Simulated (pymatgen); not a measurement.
# Reading strain from powder lines: Mn₂FeSbO₆

Mn₂FeSbO₆ (space group P2₁/c, No. 14), with a = 5.318 Å, b = 5.466 Å, c = 9.368 Å and β = 124.2° (computed by DFT). Kinematic patterns for Cu Kα radiation (1.5418 Å), computed for this cell and for copies with all axes scaled by +0.5 % and +2.0 %.

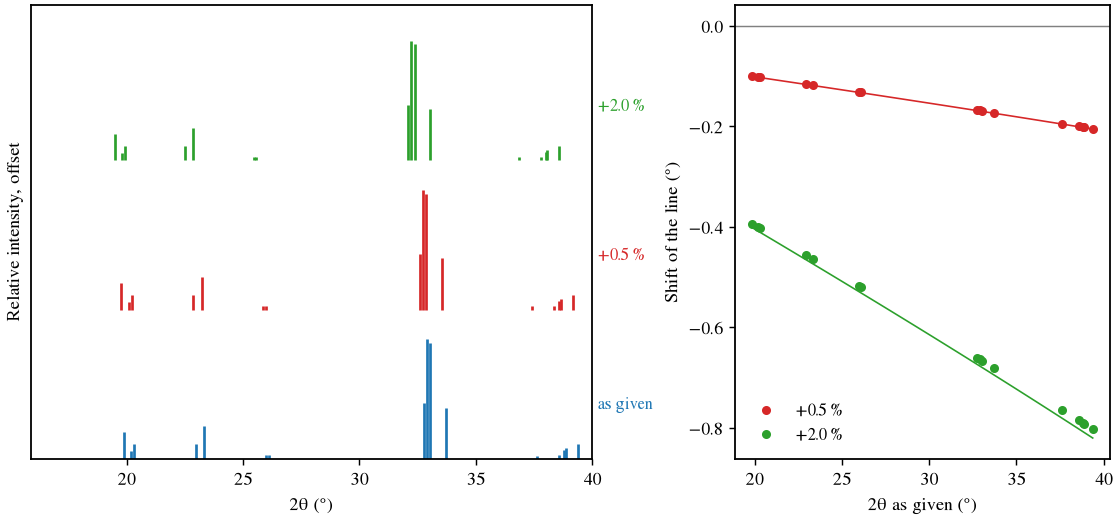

When every axis grows by 2.0 %, (011) at 19.88° moves by −0.39° and (211̄) at 39.38° by −0.80°. Differentiating Bragg's law gives Δ(2θ) = −2 tan θ · Δd/d (the curves on the right), so the same strain shifts lines at high angles most. That's why lattice constants are best taken from them. The run says nothing on whether this crystal structure is the stable one.

Wall times of the underlying runs (pymatgen, X-ray powder pattern, Mn2FeSbO6): 2 runs, 1.3 s each, on 1 thread of Arm Neoverse V2, shared host.
